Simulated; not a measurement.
# Band structure of HfB₂

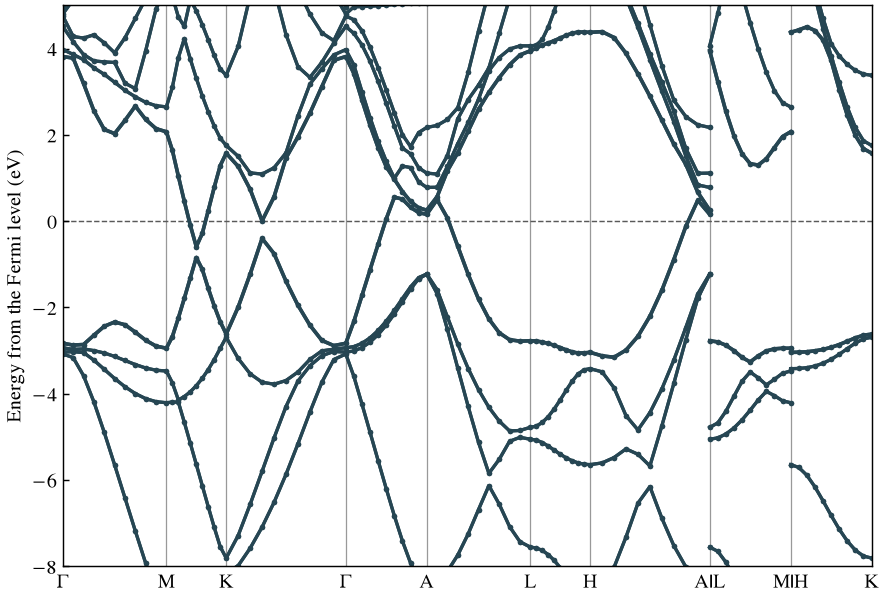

HfB₂ in the hexagonal space group P6/mmm, a = 3.140 Å and c = 3.480 Å. The bands below were taken from a PBE calculation with spin–orbit coupling by the program (a plane-wave cutoff of 420 eV and 12 × 12 × 10 k-points). Dots are the computed points. Zero is the Fermi level.

There is no gap: two bands pass through the Fermi level on the path, each holding both spins. The lowest of them runs from −3.26 eV between L and M (about 50 % of the way from L) to 0.56 eV between A and Γ (about 40 % of the way from A). Another, higher up, runs from −0.59 eV between K and M (about 50 % of the way from K) to 4.50 eV between H and K (about 20 % of the way from H).

Measured cost: 49 s on 2 threads of Intel Xeon 6975P-C (Granite Rapids), shared host (SCF, bands and DOS, PBE, spin-orbit, HfB2, 3 atoms, k-mesh 12×12×10, cutoff 420 eV, dense mesh 24×24×18).
